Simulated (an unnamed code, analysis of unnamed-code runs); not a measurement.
# Li3VO4 (Pmn2_1): V_O (site 2), q = +1, part 2 of 2

One charge state (+1) of a vacancy in Li3VO4 (Pmn2_1), run in a cell of 128 host atoms with 1 O taken out.

unnamed code; plane-wave PAW DFT, LDA; relaxation and single points of a defect supercell at fixed charge in a uniform background.

So far: Set-up; Geometry, LDA.

## 2. Geometry, LDA (continued)

Level of this step: plane-wave PAW DFT, LDA; relaxation of all atoms of a defect supercell at fixed charge in a uniform background (unnamed code).

Step by step:

| step | energy less that of the first step (eV) | largest force component (eV/Å) |
| --- | --- | --- |
| 1 | 0.0000 | 8.0473 |
| 2 | -5.2815 | 3.4807 |
| 3 | -7.2331 | 0.5815 |
| 4 | -7.4003 | 0.3799 |
| 5 | -7.2789 | 0.7977 |
| 6 | -7.4291 | 0.0301 |
| 7 | -7.4300 | 0.0060 |

Relaxation step 5 was tried and not accepted.

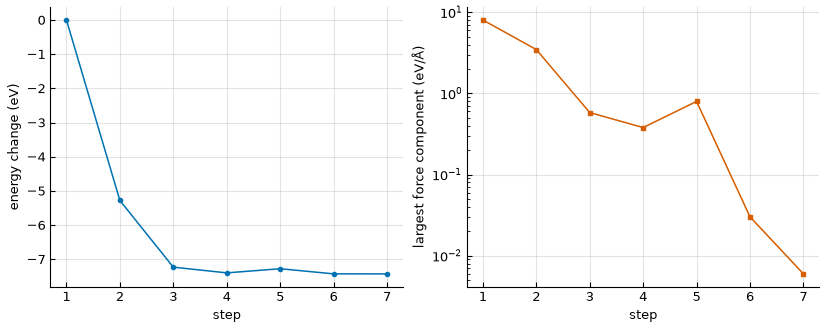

Energy and largest force along the relaxation.

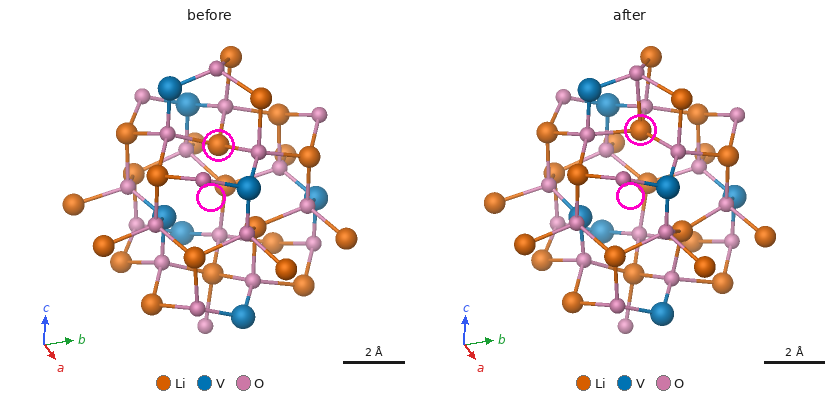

Before and after: the atoms that start within 5 Å of the centre. Li52, which moves most, is ringed if it is among them. A ring with no atom in it marks the empty centre.

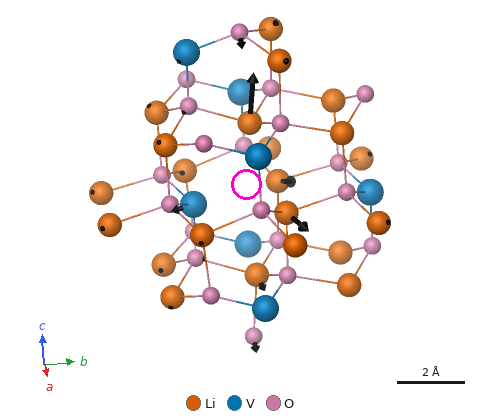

Displacements in the relaxation from the typed sites near the centre, exaggerated, the mean shift taken out; the longest in the cell stands for 0.55 Å. A ring marks the centre wherever it is empty.

The atoms that moved most (Å, from the sites as typed, ahead of the random displacement, the mean shift of all atoms taken out):

| atom | dx | dy | dz | length |
| --- | --- | --- | --- | --- |
| Li52 | 0.000 | 0.064 | 0.549 | 0.553 |
| Li34 | -0.267 | 0.183 | -0.111 | 0.342 |
| Li35 | 0.265 | 0.182 | -0.110 | 0.340 |
| V8 | -0.001 | -0.160 | -0.042 | 0.165 |
| O61 | 0.000 | 0.015 | -0.139 | 0.140 |
| Li37 | 0.000 | 0.044 | -0.110 | 0.118 |
| Li49 | -0.059 | 0.035 | 0.014 | 0.071 |
| Li50 | 0.059 | 0.035 | 0.015 | 0.070 |

The largest force component ends at 0.0060 eV/Å, within the tolerance of 0.01 eV/Å. The energy fell by 7.43 eV, counted from the randomly displaced start.

The atoms nearest to the centre after the run:

| atom | distance (Å) |
| --- | --- |
| V8 | 1.869 |
| Li34 | 2.258 |
| Li35 | 2.258 |
| Li52 | 2.494 |
| O16 | 2.736 |
| O12 | 2.825 |
| O13 | 2.826 |
| Li37 | 3.000 |
| O32 | 3.050 |

## 3. Single point

This run also reports how far each state near the gap is spread, and the spin density at the nuclei.

qp1_M1.point/input.yaml reads:

```yaml
crystal:
  checkpoint: "../qp1_M1.relax_smeared.run"
  host: checkpoint
total_charge: 1
basis:
  ecutwfc: 420
  xc_grid: 2
hamiltonian:
  xc: lda
kpoints:
  mp_grid: { grid: [1, 1, 1] }
magnetization:
  spin_polarized: true
  initial_magnetization: 1
  spin_locking: { lock_magnetization: hard }
scf:
  occupations: { method: fermi_dirac, width: 0.01 }
  max_iter: 60
output:
  forces: true
  eigenvalues: true
  charged_corrections:
    epsilon: [3.25, 3.13, 3.33]
    static_epsilon: [6.65, 6.29, 7.7]
    defect_position: [0.25, 0.567644, 0.305013]
  eigenstates: { localisation: true }
  populations: true
  efg: {}
  band_densities: [{ bands: [v1, v1] }, { bands: [c1, c1] }]
  write_density: true
  write_potential: true
  volumetric_format: npy
checkpoint:
  write: "../qp1_M1.point.run"
  compress: false
  write_wavefunctions: false
  write_every: 100000
```

Started as:

```sh
> dft run input.yaml --threads 4 --pin off --max-ram 15073MiB --backend cpu --events-out ev --progress --plain --runs-dir out
```

Numbers of over 12 decimals in the logs are rounded to 6 here.

Output:

```text
[...]
crystal.checkpoint: the structure is that of <dir>, a `relax` run, at its step 7: its result, under lda at a charge of 1 e; 127 atoms read, 1 with a starting moment; this run starts in the magnetic order that was found there; [...]
[...]
Crystal: 127 atoms, lattice volume = 1270.007 Å³
Basis set: ecut = 420 eV, 24799 PW (Γ), exchange–correlation on 180×144×144 points (8 copies of the dense FFT grid, shifted against one another)
Bands: 492, of which v1, the nominal top of the filled ones, is band 365 counted from 1 (364 counted from 0)
Symmetry: 1 space group operations
[...]
k-points: 1
[...]
Starting moments: Σ|m| = 1 μB on 1 of 127 sites
[...]
SCF iter   1: F=—  HF=-90604.391704 eV  |F-HF|=—  |Δ(HF+E_count)|=         —  Δρ=4.83e-2 (↑4.80e-2 ↓4.83e-2)  dr2=1.52e2  dr2_m=1.31e-1  M=1.000 μB ∫|m|=1.207 μB  β_m=0.30  ethr=3.10e-3  ⟨swp⟩=5.0  Hψ=3196  notcnv=0  defer=64
[...]
SCF iter  17: F=-90579.479528 eV  HF=-90579.479528 eV  |F-HF|=5.95e-8  |Δ(HF+E_count)|=   7.06e-9  Δρ=1.18e-6 (↑1.18e-6 ↓1.14e-6)  dr2=7.75e-8  dr2_m=6.10e-11  M=1.000 μB ∫|m|=1.178 μB  ethr=1.37e-11  ⟨swp⟩=13.5  Hψ=6538  notcnv=0
SCF 1 converged in 17 iterations: F = -90579.479528 eV  dr2 = 7.75e-8
[...]
SCF converged after 17 iterations
[...]
Magnetization: 1.0000 μB (365.0000 up, 364.0000 down)
Absolute magnetization: 1.1788 μB (∫|ρ↑−ρ↓|, with the PAW one-centre terms)
[...]
Per-site moments (μB) at R_I (Å): [(-0.000100015, 0.783913), (-8.250041409177327e-5, 0.774485), (-8.28737807385844e-5, 0.774554), [... 124 left out ...]
Free energy (F): -90579.479528 eV
[...]
Internal energy: -90579.479528 eV  (E = F + TS)
E sigma→0 (E₀):  -90579.479528 eV
Fermi energy:    5.560354 (↑ 5.798968, ↓ 4.678916) eV
[...]
--- Forces (eV/Å), atoms counted from 1 ---
  atom   1  Li     0.00184556     0.00250342    -0.00048560
  atom   2  Li    -0.00109022     0.00044320    -0.00095406
  [... 5 atoms left out ...]
  atom   8  V      0.00077835     0.00348204    -0.00347964
  [... 3 atoms left out ...]
  atom  12  O     -0.00105187    -0.00093061     0.00344758
  atom  13  O      0.00087907    -0.00160209     0.00235175
  [... 2 atoms left out ...]
  atom  16  O      0.00089543     0.00040053    -0.00367024
  [... 15 atoms left out ...]
  atom  32  O      0.00092666     0.00087634     0.00480160
  [... 1 atom left out ...]
  atom  34  Li    -0.00075066     0.00122576     0.00320695
  atom  35  Li     0.00286813     0.00176217     0.00214432
  [... 1 atom left out ...]
  atom  37  Li     0.00064029    -0.00391660     0.00027180
  [... 4 atoms left out ...]
  atom  42  O      0.00149183     0.00139642    -0.00262841
  [... 9 atoms left out ...]
  atom  52  Li    -0.00001721    -0.00005253    -0.00385780
  [... 75 atoms left out ...]
  max |Σ_I F_I| component: 5.17e-5 eV/Å
--- PAW observables at the nuclei: V_zz in 10²¹ V/m², potentials from the cell's mean, atoms counted from 1 ---
  [... 14 lines on atoms farther from the defect left out ...]
  atom   8  V  V_zz =   +12.434203   η = 0.1979   by run symmetry: allowed
            electrostatic potential = -2685.228303 V   contact ρ = 65607.308934 e/Å³   contact ρ_s (e/Å³): all electrons +6.275305, valence +7.222084
  [... 6 lines on atoms farther from the defect left out ...]
  atom  12  O  V_zz =    +3.774288   η = 0.3360   by run symmetry: allowed
[...]
atom  13  O  V_zz =    +3.774861   η = 0.3369   by run symmetry: allowed
[...]
atom  16  O  V_zz =    +3.908451   η = 0.4792   by run symmetry: allowed
[...]
atom  32  O  V_zz =    +1.906942   η = 0.5979   by run symmetry: allowed
[...]
atom  34  Li V_zz =    +0.372424   η = 0.1667   by run symmetry: allowed
[...]
atom  35  Li V_zz =    +0.371997   η = 0.1668   by run symmetry: allowed
[...]
atom  37  Li V_zz =    -0.108531   η = 0.7255   by run symmetry: allowed
[...]
atom  42  O  V_zz =    +1.478053   η = 0.3072   by run symmetry: allowed
[...]
atom  52  Li V_zz =    +0.271522   η = 0.6456   by run symmetry: allowed
[...]
F Makov-Payne    = n/a  (the rows are of the electrons' constant alone; dft place-levels tells what screens the charge)
[...]
--- Band table (eV) ---
[...]
--- Löwdin populations: 127 sites ---
  site symbol       q [e]    m [muB]
     0     Li      2.2648     0.0002
     1     Li      2.2647     0.0003
  [... 5 atoms left out ...]
     7      V     11.8645     0.9078
  [... 3 atoms left out ...]
    11      O      6.7550    -0.0169
    12      O      6.7550    -0.0169
  [... 2 atoms left out ...]
    15      O      6.7507    -0.0233
  [... 15 atoms left out ...]
    31      O      6.7983     0.0052
  [... 1 atom left out ...]
    33     Li      2.2575     0.0213
    34     Li      2.2575     0.0214
  [... 1 atom left out ...]
    36     Li      2.2701     0.0055
  [... 4 atoms left out ...]
    41      O      6.8230     0.0050
  [... 9 atoms left out ...]
    51     Li      2.2556     0.0127
  [... 75 atoms left out ...]
  spilling = 0.006273 (of n_electrons = 729.000000)
--- Band densities, each state counted as filled ---
  window                                       electrons  max residual (eV)  cut levels
  bands: [v1, v1]                    1.000000 + 1.000000             1.1e-4           0
  bands: [c1, c1]                    1.000000 + 1.000000             1.7e-4           0
```

Run time: 1.8 min. Hardware: 4 threads of Arm Neoverse V1, shared host; peak memory 3.3 GiB; 7.1 min of CPU time.

In the SCF lines HF is the Harris–Foulkes energy and dr2 the Hartree energy of the density residual, in eV; the loop may stop once dr2 is under the threshold and the program's other checks hold. Hψ counts applications of the Hamiltonian.

States next to the filling edge at the first k-point, on the run's own zero (eigenstates.tsv). The participation number counts the atoms that a state is spread over, of 127; bands count from 0.

| spin | band | energy (eV) | occupation | participation | largest share on | share |
| --- | --- | --- | --- | --- | --- | --- |
| down | 358 | 3.151 | 1.00 | 27.6 | O88 | 0.07 |
| down | 359 | 3.189 | 1.00 | 30.5 | O27 | 0.06 |
| down | 360 | 3.226 | 1.00 | 43.8 | O90 | 0.05 |
| down | 361 | 3.239 | 1.00 | 36.1 | O93 | 0.08 |
| down | 362 | 3.260 | 1.00 | 31.6 | O107 | 0.05 |
| down | 363 | 3.270 | 1.00 | 41.3 | O93 | 0.05 |
| down | 364 | 6.084 | 0.00 | 2.3 | V8 | 0.66 |
| down | 365 | 6.946 | 0.00 | 2.0 | V8 | 0.70 |
| down | 366 | 7.007 | 0.00 | 2.1 | V8 | 0.68 |
| down | 367 | 7.262 | 0.00 | 2.7 | V24 | 0.59 |
| down | 368 | 7.274 | 0.00 | 2.9 | V24 | 0.58 |
| up | 359 | 3.189 | 1.00 | 30.4 | O27 | 0.06 |
| up | 360 | 3.226 | 1.00 | 43.7 | O90 | 0.05 |
| up | 361 | 3.239 | 1.00 | 36.0 | O93 | 0.08 |
| up | 362 | 3.259 | 1.00 | 31.6 | O107 | 0.05 |
| up | 363 | 3.270 | 1.00 | 41.0 | O123 | 0.05 |
| up | 364 | 5.037 | 1.00 | 2.1 | V8 | 0.68 |
| up | 365 | 6.561 | 0.00 | 2.0 | V8 | 0.69 |
| up | 366 | 6.626 | 0.00 | 2.0 | V8 | 0.68 |
| up | 367 | 7.255 | 0.00 | 2.6 | V24 | 0.61 |
| up | 368 | 7.271 | 0.00 | 2.9 | V24 | 0.58 |
| up | 369 | 7.302 | 0.00 | 12.0 | V54 | 0.15 |

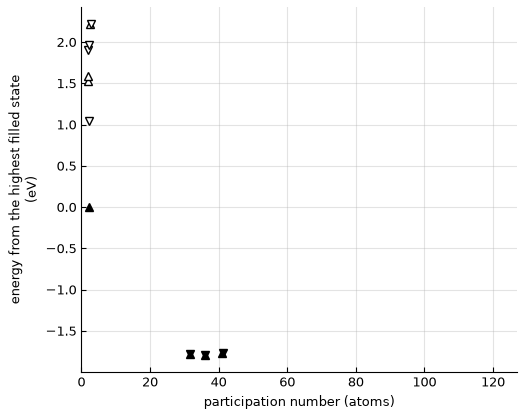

States next to the filling edge at the first k-point: energy against spread. Filled marks are occupied, open marks empty; triangles up and down are the spins.

Under LDA at the zone centre alone, the highest filled state is spin up, spread over 2 of 127 atoms, and the lowest empty one, 1.05 eV above it, is spin down, spread over 2 of 127 atoms.

Löwdin populations of the atoms near the centre, and their excess over far atoms of the same element, which can also hold differences between inequivalent host sites (the log counts sites from 0):

| atom | distance from the centre (Å) | electrons | excess |
| --- | --- | --- | --- |
| V8 | 1.87 | 11.865 | 0.168 |
| Li34 | 2.26 | 2.258 | -0.006 |
| Li35 | 2.26 | 2.258 | -0.006 |
| Li52 | 2.49 | 2.256 | -0.008 |
| O16 | 2.74 | 6.751 | -0.049 |
| O12 | 2.83 | 6.755 | -0.045 |
| O13 | 2.83 | 6.755 | -0.045 |
| Li37 | 3.00 | 2.270 | 0.006 |

The largest moments in the atoms' spheres: V8 0.43, O16 -0.03, O13 -0.02, O12 -0.02, O32 0.00, O42 0.00 μB.

Contact couplings A = (2/3) μ0 ge μB gN μN ρs / (2S h), for each element's most abundant magnetic isotope:

| atom | isotope | distance from the centre (Å) | contact spin density (e/Å³) | A (MHz) |
| --- | --- | --- | --- | --- |
| V8 | 51V | 1.87 | 6.28 | 1094.7 |
| O32 | 17O | 3.05 | 0.0937 | -8.4 |
| V24 | 51V | 4.57 | 0.0347 | 6.1 |
| O41 | 17O | 3.10 | 0.0396 | -3.6 |
| O43 | 17O | 3.10 | 0.0395 | -3.6 |
| O42 | 17O | 3.09 | 0.0381 | -3.4 |
| O105 | 17O | 3.10 | 0.0380 | -3.4 |
| Li35 | 7Li | 2.26 | 0.00747 | 1.9 |
| Li34 | 7Li | 2.26 | 0.00741 | 1.9 |
| O14 | 17O | 5.31 | 0.0158 | -1.4 |

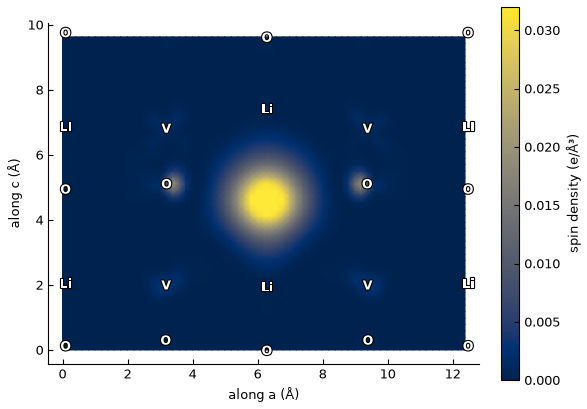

Spin density in the ac plane at fractional y = 0.568, through the centre, with atoms of Li and V and O within 0.45 Å of it.

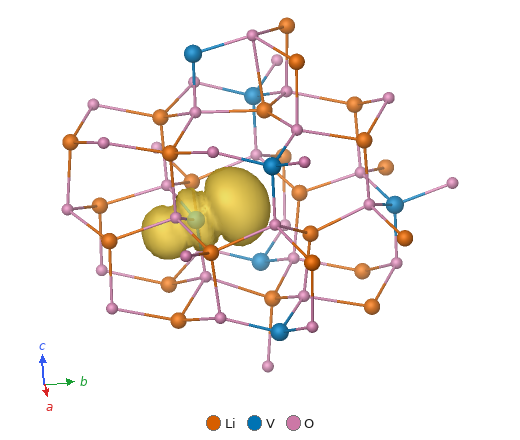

Surface of spin density = 0.023 e/Å³, which holds about 70 % of the integral of its size. Atoms within 5.5 Å of the centre are drawn.

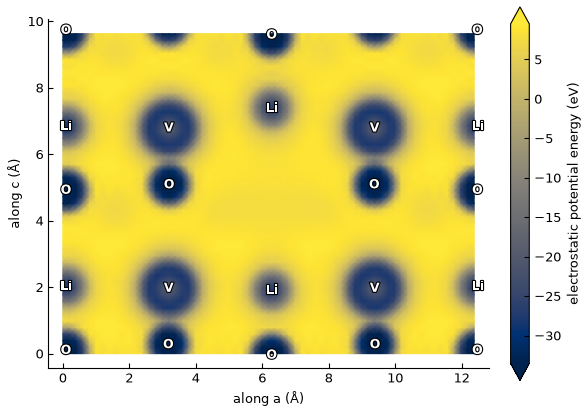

Electrostatic potential energy in the ac plane at fractional y = 0.568, through the centre, with atoms of Li and V and O within 0.45 Å of it. With pseudopotentials it is smooth inside the atoms' cores, unlike the true potential.

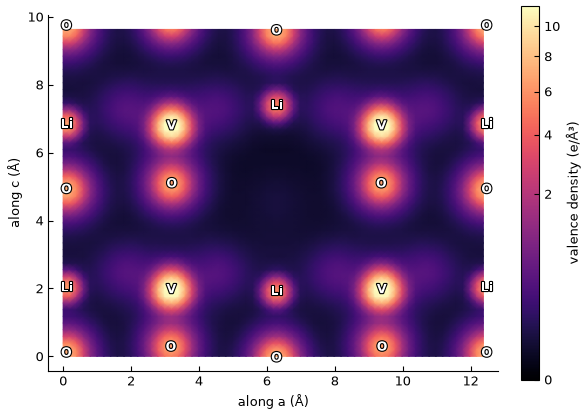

Valence density in the ac plane at fractional y = 0.568, through the centre, with atoms of Li and V and O within 0.45 Å of it. It is the smooth field of the valence electrons, not physical close to the nuclei. The colour scale is stretched toward low values.

From the caveats of place-levels on the LDA run of this state at the zone centre alone, each cut to its opening words:

- charge +1 (1 μB): its only k-point is the zone centre, where a defect's energies can be off by tenths of an eV or more
- charge +1 (1 μB): it set out from the moments of a save, which an earlier run chose
- charge +1 (1 μB): flagged: stability check not made

## 4. Results

```yaml
charge: +1
total_moment: 1.00 μB, locked in the input
energy_gained_in_the_first_finished_relaxation_of_this_state_as_set_up: 7.43 eV, from the randomly displaced start
largest_displacement_from_the_ideal_sites: 0.55 Å
atoms_nearest_to_the_centre: V 1.87, Li 2.26, Li 2.26, Li 2.49, O 2.74, O 2.83, O 2.83 Å
highest_filled_state_at_the_first_k_point: spin up, spread over 2 of 127 atoms
lowest_empty_state_at_the_first_k_point: 1.05 eV above it, spin down, spread over 2 of 127 atoms
largest_contact_hyperfine_coupling: 1095 MHz (51V, V8)
```

What this shows: At charge +1 the cell relaxes by 7.43 eV from its start (a figure that depends in part on that start) in its first finished relaxation; after the last one (LDA) atoms stand up to 0.55 Å from the ideal sites; at the first k-point the highest filled state is spread over 2 of 127 atoms and the lowest empty one lies 1.05 eV above it. place-levels (LDA) holds charge +1 at 1 μB. The energy fell by 7.430 eV from the randomly displaced start; against the sites as typed, Li52 ends farthest off, by 0.55 Å, once the mean shift is taken out. Against a neutral run at the same places, place-levels reads the difference in charge as narrow (1.20 Å where it is widest against the cell, wide from 1.67 Å); the carrier so read can be that of either run. Limits: sampling at the zone centre alone can move energies of charged and open-shell states by tenths of an eV or more in cells of this size; LDA makes the gap too small and tends to spread out bound carriers.

[Logs are printed without paths, hosts, clocks, repeated set-up lines and the standing remarks that a program may print on its own settings, such as how far it seeks lower states.]

[Hosts, paths, dates, database ids (printed as entryN), source tags and the programs' standing remarks are cut or masked in the printed files.]

[A defect's name tells the site on which it was built; relaxed atoms can leave that site.]

[For some hosts the program warned that the k-mesh of the response run may be too coarse for force constants and the static dielectric constant; such warnings are not shown here.]
